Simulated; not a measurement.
# Charge state 0 of V_O in SrO (Fm-3m), part 2 of 2

How does the lattice of SrO (Fm-3m) respond to V_O at charge 0, and which states lie at the filling edge? The model is a cell of 24 host atoms with 1 O taken out.

Plane-wave PAW DFT, r2SCAN; relaxation and single points of a defect supercell.

So far: Starting point; Relaxation, r2SCAN.

### 3. Levels and charges at this geometry

Level of this step: plane-wave PAW DFT, r2SCAN; single point of a neutral defect supercell on the structure relaxed with r2SCAN; PAW set soft_1.

Defect states can disperse in a cell of this size, so the energy is taken again at a 2×2×2 shifted mesh, on the relaxed structure. This run also reports how far each state near the gap is spread.

The sampling is now a 2×2×2 shifted mesh.

q0.point/input.yaml

```yaml
crystal:
  checkpoint: "../q0.relax.run"
  host: checkpoint
basis:
  ecutwfc: 500
  xc_grid: 2
hamiltonian:
  xc: r2scan
  pseudopotentials: { kind: paw, paw: { folder: soft_1 } }
kpoints:
  mp_grid: { grid: [2, 2, 2], shift: [0.5, 0.5, 0.5] }
scf:
  occupations: { method: fermi_dirac, width: 0.01 }
  max_iter: 100
output:
  forces: true
  eigenvalues: true
  charged_corrections:
    epsilon: 3.86
    static_epsilon: 21.43
    defect_position: [0.5, 0.5, 0.666667]
  eigenstates: { localisation: true }
  populations: true
  band_densities: [{ bands: [v1, v1] }, { bands: [c1, c1] }]
  write_density: true
  write_potential: true
  volumetric_format: npy
  elf: true
checkpoint:
  read: "../q0.relax.run"
  write: "../q0.point.run"
  compress: false
  write_wavefunctions: false
  write_every: 100000
```

Launch:

```
> dft run input.yaml --threads 4 --pin off --max-ram 7536MiB --backend cpu --events-out ev --progress --plain --runs-dir out
```

Numbers of over 12 decimals in the logs are rounded to 6 here.

Output:

```text
[...]
crystal.checkpoint: the structure is that of <dir>, a `relax` run, at its step 6: its result, under r2scan at a charge of 0 e; 23 atoms read, 0 with a starting moment; crystal.structure_sha256 for this input is
[...]
Crystal: 23 atoms, lattice volume = 412.229 Å³
Basis set: ecut = 500 eV, 10419 PW (Γ), exchange–correlation on 108×108×160 points (8 copies of the dense FFT grid, shifted against one another)
Bands: 116, of which v1, the nominal top of the filled ones, is band 93 counted from 1 (92 counted from 0)
Symmetry: 1 space group operations
[...]
k-points: 4 of 8 (time reversal used)
[...]
Stability of the state it starts from, as read at its close in the unpolarized treatment: not read negative (Ritz values of 1 − χ₀K, real part plus size of imaginary part, from 1.0 to 1.6, by its mixing steps under no symmetry)
[...]
SCF iter   7: F=-48951.940850 eV  HF=-48951.940850 eV  |F-HF|=3.68e-9  |Δ(HF+E_count)|=   1.44e-7  Δρ=4.32e-6  dr2=9.62e-8  dr2_τ=1.23e-8  ethr=5.38e-11  ⟨swp⟩=14.0  Hψ=4294  notcnv=0
SCF 1 converged in 7 iterations: F = -48951.940850 eV  dr2 = 9.62e-8
[...]
SCF converged after 7 iterations
Free energy (F): -48951.940850 eV
[...]
Internal energy: -48951.940850 eV  (E = F + TS)
E sigma→0 (E₀):  -48951.940850 eV
Fermi energy:    11.044920 eV
[...]
--- Forces (eV/Å), atoms counted from 1 ---
  atom   1  Sr    -0.00927307    -0.00713176    -0.00413375
  atom   2  O      0.09486530     0.09383546    -0.06496662
  [... 2 atoms left out ...]
  atom   5  Sr    -0.01078696    -0.01019163     0.05288998
  atom   6  O     -0.00258549    -0.00017462     0.00106681
  [... 2 atoms left out ...]
  atom   9  Sr     0.09805141     0.12680046    -0.01693854
  [... 1 atom left out ...]
  atom  11  Sr    -0.12827038    -0.09932735     0.01803341
  atom  12  O      0.00106195    -0.00142677     0.00002662
  [... 2 atoms left out ...]
  atom  15  Sr     0.12436258     0.09892106    -0.01933258
  [... 1 atom left out ...]
  atom  17  Sr    -0.09741755    -0.12640276     0.01801756
  atom  18  O     -0.00097571     0.00064374     0.00124819
  [... 1 atom left out ...]
  atom  20  O      0.05041581     0.04850349     0.02056107
  atom  21  Sr     0.00962300     0.01007046    -0.05249167
  [... 2 atoms left out ...]
  max |Σ_I F_I| component: 1.39e-3 eV/Å
--- Band table (eV) ---
[...]
[... further k-points left out ...]
--- Löwdin populations: 23 sites ---
  site symbol       q [e]
     0     Sr      8.3388
     1      O      7.3827
  [... 2 atoms left out ...]
     4     Sr      8.4872
     5      O      7.3880
  [... 2 atoms left out ...]
     8     Sr      8.4848
  [... 1 atom left out ...]
    10     Sr      8.4848
    11      O      7.3894
  [... 2 atoms left out ...]
    14     Sr      8.4849
  [... 1 atom left out ...]
    16     Sr      8.4849
    17      O      7.3894
  [... 1 atom left out ...]
    19      O      7.3850
    20     Sr      8.4871
  [... 2 atoms left out ...]
  spilling = 0.020490 (of n_electrons = 186.000000)
--- Band densities, each state counted as filled ---
  window                                       electrons  max residual (eV)  cut levels
  bands: [v1, v1]                               2.000000             3.5e-9           0
  bands: [c1, c1]                               2.000000             4.5e-4           0
```

Elapsed: 22 s, on 4 threads of Arm Neoverse V1, shared host; peak memory 1.4 GiB; 83 s of CPU time.

Under r2SCAN at a 2×2×2 shifted mesh the largest force component on this structure is 0.13 eV/Å, so it isn't at rest in these settings.

From eigenstates.tsv, first k-point; energies on the run's zero. The participation number counts the atoms that a state is spread over, of 23; bands count from 0.

| spin | band | energy (eV) | occupation | participation | largest share on | share |
| --- | --- | --- | --- | --- | --- | --- |
| both | 87 | 7.036 | 2.00 | 6.3 | O6 | 0.30 |
| both | 88 | 7.048 | 2.00 | 5.8 | O6 | 0.33 |
| both | 89 | 7.092 | 2.00 | 7.5 | O12 | 0.17 |
| both | 90 | 7.169 | 2.00 | 7.9 | O12 | 0.15 |
| both | 91 | 7.221 | 2.00 | 6.9 | O12 | 0.17 |
| both | 92 | 10.450 | 2.00 | 9.0 | Sr5 | 0.13 |
| both | 93 | 11.431 | 0.00 | 20.9 | Sr7 | 0.06 |
| both | 94 | 12.009 | 0.00 | 19.9 | Sr11 | 0.07 |
| both | 95 | 12.180 | 0.00 | 19.9 | Sr1 | 0.08 |
| both | 96 | 12.392 | 0.00 | 16.7 | Sr5 | 0.10 |
| both | 97 | 12.466 | 0.00 | 16.6 | Sr21 | 0.10 |

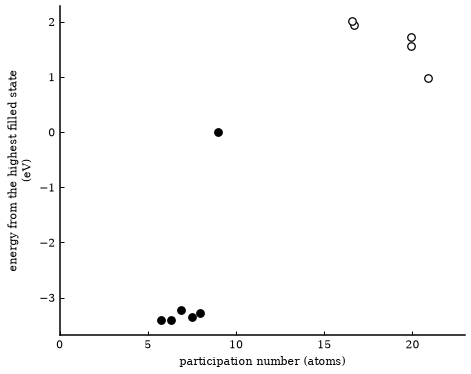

States next to the filling edge at the first k-point: energy against spread. Filled marks are occupied, open marks empty.

Under r2SCAN at the first k-point of a 2×2×2 shifted mesh, the highest filled state is spread over 9 of 23 atoms, and the lowest empty one, 0.98 eV above it, is spread over 21 of 23 atoms.

Valence electrons by atom (Löwdin), nearest atoms first, with the excess over far atoms of the same element, which can also hold differences between inequivalent host sites (the log counts sites from 0):

| atom | distance from the centre (Å) | electrons | excess |
| --- | --- | --- | --- |
| Sr5 | 2.63 | 8.487 | 0.147 |
| Sr21 | 2.63 | 8.487 | 0.147 |
| Sr17 | 2.65 | 8.485 | 0.145 |
| Sr11 | 2.65 | 8.485 | 0.145 |
| Sr15 | 2.65 | 8.485 | 0.145 |
| Sr9 | 2.65 | 8.485 | 0.145 |
| O6 | 3.65 | 7.388 | 0.005 |
| O12 | 3.65 | 7.389 | 0.006 |

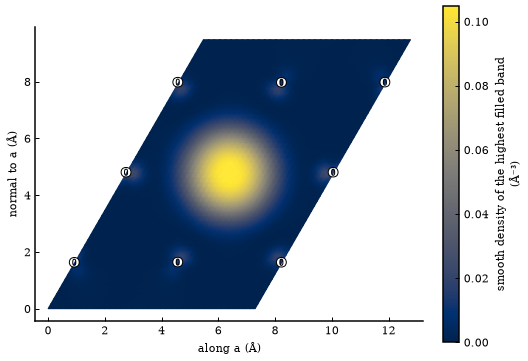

Smooth density of the highest filled band in the ac plane at fractional y = 0.500, through the centre, with atoms of O within 0.45 Å of it.

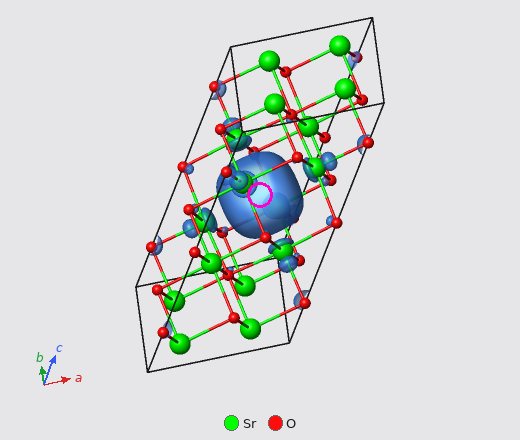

Surface of smooth density of the highest filled band = 0.019 Å⁻³, which holds about 70 % of the integral of its size. A ring marks the centre wherever it is empty.

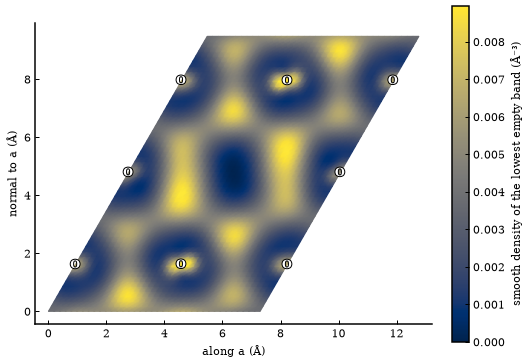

Smooth density of the lowest empty band in the ac plane at fractional y = 0.500, through the centre, with atoms of O within 0.45 Å of it.

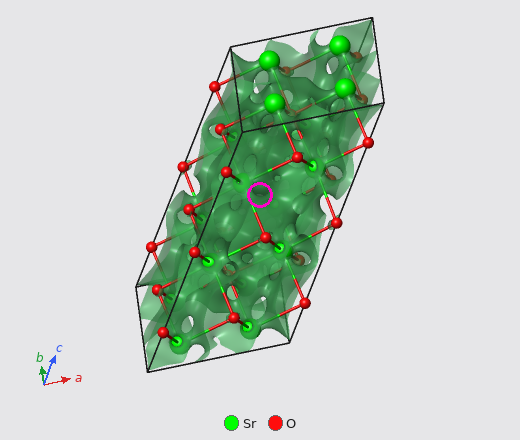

Surface of smooth density of the lowest empty band = 0.0051 Å⁻³, which holds about 70 % of the integral of its size. A ring marks the centre wherever it is empty.

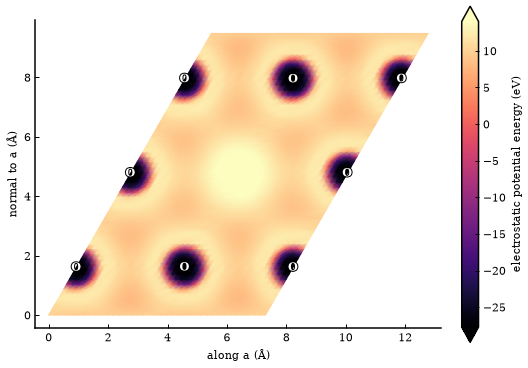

Electrostatic potential energy in the ac plane at fractional y = 0.500, through the centre, with atoms of O within 0.45 Å of it. With pseudopotentials it is smooth inside the atoms' cores, unlike the true potential.

From the caveats of place-levels on the r2SCAN run of this state at a 2×2×2 shifted mesh, each cut to its opening words:

- charge 0: its alignment with the host at atomic sites is doubtful: the mean over the far sites moves by +0.1231 eV from their farther parts to their nearer, more than [...]
- charge 0: its displacements don't fall off away from the defect: farther atoms stand 0.018 Å off the host's places

### 4. Summary of results

```json
{
  "charge": "0",
  "total moment": "none, the run has no spin polarisation",
  "energy gained in the first finished relaxation of this state as set up": "0.36 eV, from the randomly displaced start",
  "largest displacement from the ideal sites": "0.07 Å",
  "atoms nearest to the centre": "Sr 2.63, Sr 2.63, Sr 2.65, Sr 2.65, Sr 2.65, Sr 2.65 Å",
  "highest filled state at the first k-point": "spread over 9 of 23 atoms",
  "lowest empty state at the first k-point": "0.98 eV above it, spread over 21 of 23 atoms"
}
```

What this shows: At charge 0 the cell relaxes by 0.36 eV from its start (a figure that depends in part on that start) in its first finished relaxation; after the last one (r2SCAN) atoms stand up to 0.07 Å from the ideal sites; at the first k-point the highest filled state is spread over 9 of 23 atoms and the lowest empty one lies 0.98 eV above it. place-levels (r2SCAN) holds charge 0 at 0 μB, and puts (+1/0) at 3.27 eV and (0/−1) at 3.80 eV (with band filling) above the valence top, with a gap of 3.80 eV. The energy fell by 0.363 eV from the randomly displaced start; against the sites as typed, Sr11 ends farthest off, by 0.07 Å, once the mean shift is taken out. Keep in mind: the images are only 7.3 Å apart; r2SCAN makes the gap too small and tends to spread out bound carriers; force components of up to 0.13 eV/Å remain in a run at the final settings.

[Logs are printed without paths, hosts, clocks, repeated set-up lines and the standing remarks that a program may print on its own settings, such as how far it seeks lower states.]

[Hosts, paths, dates, database ids (printed as entryN), source tags and the programs' standing remarks are cut or masked in the printed files.]

[A defect's name tells the site on which it was built; relaxed atoms can leave that site.]

[For some hosts the program warned that the k-mesh of the response run may be too coarse for force constants and the static dielectric constant; such warnings are not shown here.]
